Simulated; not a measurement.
# A series of single points on Al$_{3}$Ru$_{2}$

System: Al$_{3}$Ru$_{2}$ (I4/mmm, 5 atoms in the cell).
Method: DFT PBEsol, scalar-relativistic, plane waves, PAW, PAW set soft_1, no spin polarisation.

The 6 runs differ only in the geometry, by a strain of the cell at fixed fractional positions. Against run 3, the strain is εxx = η and εyy = η. The structure derives from a Materials Project entry.

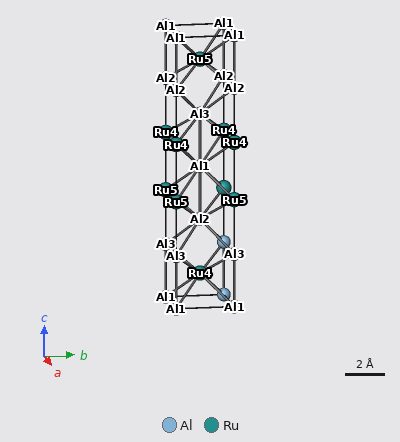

Figure 1. The structure of run 3 (ball-and-stick view of the cell 2 times as large as that of the calculation, set on its symmetry axes, seen slightly off an axis; atoms are numbered from 1 in the order of the input). An atom can appear more than once, as a periodic image.

## Input of run 3
```yaml
crystal:
  lattice:
    - [-1.5161819061, 1.5161819061, 7.1252996315]
    - [1.5161819061, -1.5161819061, 7.1252996315]
    - [1.5161819061, 1.5161819061, -7.1252996315]
  atoms:
    - { symbol: Al, position: [0.0, 0.0, 0.0] }
    - { symbol: Al, position: [0.8062541834, 0.8062541834, 0.0] }
    - { symbol: Al, position: [0.1937458166, 0.1937458166, 0.0] }
    - { symbol: Ru, position: [0.605660792, 0.605660792, 0.0] }
    - { symbol: Ru, position: [0.394339208, 0.394339208, 0.0] }
basis:
  ecutwfc: 420
kpoints:
  mp_grid: { grid: [18, 18, 18] }
hamiltonian:
  xc: pbesol
  pseudopotentials: { kind: paw, paw: { folder: soft_1 } }
scf:
  occupations: { method: gaussian, width: 0.15 }
output:
  forces: true
  stress: true
  eigenvalues: true
```

Command:
```bash
dft run input.yaml --threads 4 --pin off --max-ram 8192MiB --backend cpu --events-out ev --progress --plain --runs-dir out
```

Run 4 differs from it as follows:
```diff
-    - [-1.5161819061, 1.5161819061, 7.1252996315]
-    - [1.5161819061, -1.5161819061, 7.1252996315]
-    - [1.5161819061, 1.5161819061, -7.1252996315]
+    - [-1.5570559699, 1.5570559699, 7.1252996315]
+    - [1.5570559699, -1.5570559699, 7.1252996315]
+    - [1.5570559699, 1.5570559699, -7.1252996315]
```

## Results, with one run withheld

| run | strain parameter η (%) | free energy per atom, from the lowest run given (meV) | pressure (GPa) |
| --- | --- | --- | --- |
| 1 | −2.7060 | 63.75 | 19.61 |
| 2 | −1.3581 | 23.26 | 12.21 |
| 3 | 0.0000 | 0.00 | 5.68 |
| 4 | 2.6959 | ? | ? |
| 5 | 4.0539 | 18.99 | −9.22 |
| 6 | 5.4018 | 49.84 | −12.91 |

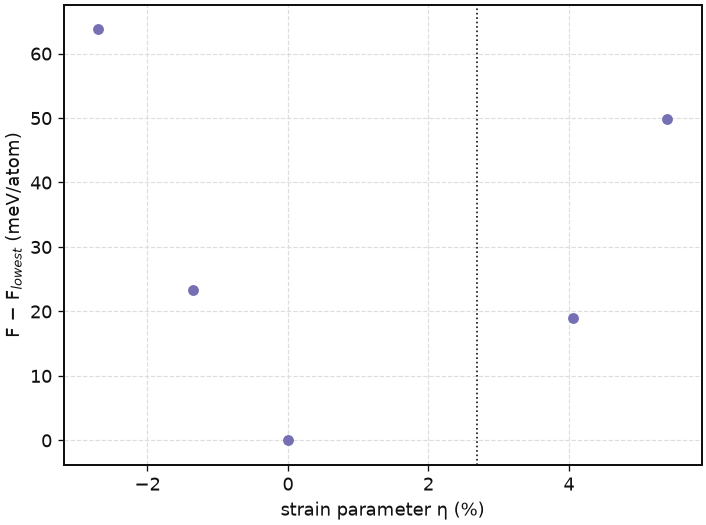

Figure 2. Free energy per atom of the runs given; the dotted line marks run 4.

Fit the runs given and predict run 4.

A cubic polynomial in the coordinate, fitted to the 5 runs given, misses them by at most 0.05 meV per atom. With x = η − 1.0783, it reads F = −7.1674 − 2.1865 x + 3.9912 x² − 0.10089 x³ (meV per atom). At run 4 it gives −0.69 meV per atom, and the run itself gives −0.63. The fit has its minimum at η = 1.3551 %.

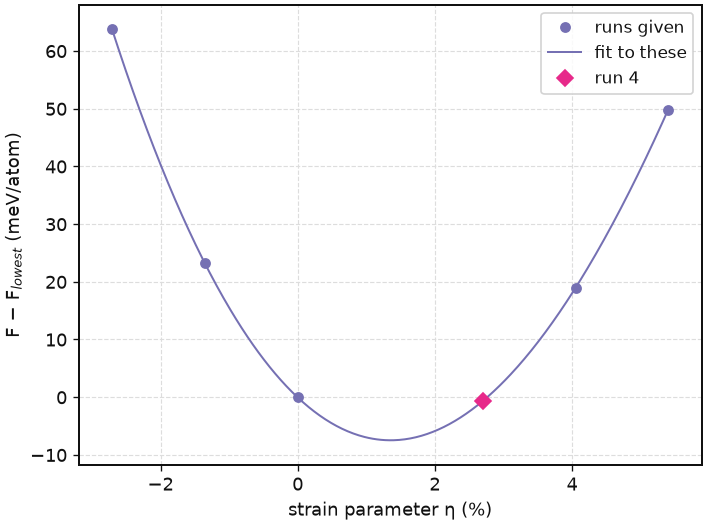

Figure 3. The fit and the withheld run.

## Output, shortened to warnings, some set-up lines, iterations and results (run 4)
```
Warning: [file] the record states the generating functional pbe (its physics header spells it `PBE`), which answers neither for hamiltonian.xc's functional nor for the pbesol family's — results may be inconsistent (PPs are generated against a specific XC)
Warning: [file] the record states the generating functional pbe (its physics header spells it `PBE`), which answers neither for hamiltonian.xc's functional nor for the pbesol family's — results may be inconsistent (PPs are generated against a specific XC)
Basis set: ecut = 420 eV, 1363 PW (Γ), FFT grids on a1+a3, a2+a3, a3, exchange–correlation on 48×48×100 points (8 copies of the dense FFT grid, shifted against one another)
Symmetry: 16 space group operations
k-points: 480 of 5832
Initial density: superposition of atomic densities (chi_scale 0.1, normalization cell, long waves kept (reshape's long-wave potential 0.09 eV rms))
[...]
SCF iter   1: F=—  HF=-13212.864891 eV  |F-HF|=—  |Δ(HF+E_count)|=         —  Δρ=1.22e-1  dr2=1.58e1  ethr=3.10e-3  ⟨swp⟩=6.2  Hψ=55888  notcnv=0
SCF iter   2: F=—  HF=-13210.649059 eV  |F-HF|=—  |Δ(HF+E_count)|=    2.22e0  Δρ=5.44e-2  dr2=3.20e0  ethr=3.10e-3  ⟨swp⟩=2.4  Hψ=26452  notcnv=0  defer=501
SCF iter   3: F=—  HF=-13210.090080 eV  |F-HF|=—  |Δ(HF+E_count)|=   5.59e-1  Δρ=8.17e-3  dr2=6.07e-2  ethr=3.10e-3  ⟨swp⟩=2.2  Hψ=19307  notcnv=0  defer=501
SCF iter   4: F=—  HF=-13210.077291 eV  |F-HF|=—  |Δ(HF+E_count)|=   1.28e-2  Δρ=1.50e-3  dr2=2.84e-3  ethr=1.48e-4  ⟨swp⟩=1.1  Hψ=16671  notcnv=0  defer=495
SCF iter   5: F=—  HF=-13210.076427 eV  |F-HF|=—  |Δ(HF+E_count)|=   8.64e-4  Δρ=3.87e-4  dr2=1.53e-4  ethr=6.92e-6  ⟨swp⟩=2.2  Hψ=17529  notcnv=0  defer=495
SCF iter   6: F=—  HF=-13210.076370 eV  |F-HF|=—  |Δ(HF+E_count)|=   5.72e-5  Δρ=8.50e-5  dr2=6.92e-6  ethr=3.74e-7  ⟨swp⟩=2.0  Hψ=17249  notcnv=0  defer=495
SCF iter   7: F=—  HF=-13210.076350 eV  |F-HF|=—  |Δ(HF+E_count)|=   2.05e-5  Δρ=2.32e-5  dr2=4.09e-7  ethr=1.69e-8  ⟨swp⟩=2.1  Hψ=18516  notcnv=0  defer=495
SCF iter   8: F=-13210.076349 eV  HF=-13210.076350 eV  |F-HF|=1.47e-8  |Δ(HF+E_count)|=   1.34e-7  Δρ=3.86e-6  dr2=1.72e-8  ethr=2.44e-10  ⟨swp⟩=9.6  Hψ=55892  notcnv=0
SCF 1 converged in 8 iterations: F = -13210.076349 eV  dr2 = 1.72e-8
SCF converged after 8 iterations
Free energy (F): -13210.076349 eV
Harris-Foulkes:  -13210.076350 eV  (|F-HF|=1.47e-8)
Internal energy: -13210.061026 eV  (E = F + TS)
E sigma→0 (E₀):  -13210.068688 eV
Entropy (-TS):   -0.015324 eV (-3.065 meV/atom)
Fermi energy:    14.171762 eV
--- Per-component energies (eV) ---
  E_band       = -286.150128
  E_kinetic    = 998.635359
  E_local      = -4146.566917  (includes V_loc(G=0)·N_el)
  E_nonlocal   = 864.103526
  E_hartree    = 1554.406280
  E_xc         = -454.185297
  E_vxc        = -521.983314  (∫ρ·V_xc dr)
  E_paw        = -8253.743838  (= ΣΔE_a)
  E_vpaw       = -589.161413  (= ΣTr[D̂ρ^β])
  E_aug_tail   = 0.001279  (compensation charges beyond the density's cutoff)
  E_ewald      = -3773.275428
  E_core_change = 0.564011  (= ΣΔE_core)
  E_smearing   = -0.015324  (= −TS)
  E_closure    = 0.000000  (closes the sum)
  Σ components = -13210.076349   (vs F -13210.076349, Δ=0.00e0)
--- Forces (eV/Å), atoms counted from 1 ---
  atom   1  Al    -0.00000000     0.00000000     0.00000000
  atom   2  Al     0.00000000     0.00000000     0.02599909
  atom   3  Al     0.00000000    -0.00000000    -0.02599909
  atom   4  Ru    -0.00000000     0.00000000     0.08276678
  atom   5  Ru     0.00000000    -0.00000000    -0.08276678
  max |Σ_I F_I| component: 2.78e-17 eV/Å
--- Stress (GPa, compression-positive) ---
       -5.880024       0.000000       0.000000
        0.000000      -5.880024       0.000000
        0.000000       0.000000      -2.968574
  P = ⅓ Tr σ = -4.9095 GPa (-49.095 kbar)
```

Warnings of the run: the PAW datasets were made with another functional.

Timing: 6 timed runs behind this (PBEsol single point; inputs of 5 atoms) took 18 to 22 s of wall time each (median 20 s), on 4 threads of Arm Neoverse N1. The hosts were shared with other jobs. The program was a development build.
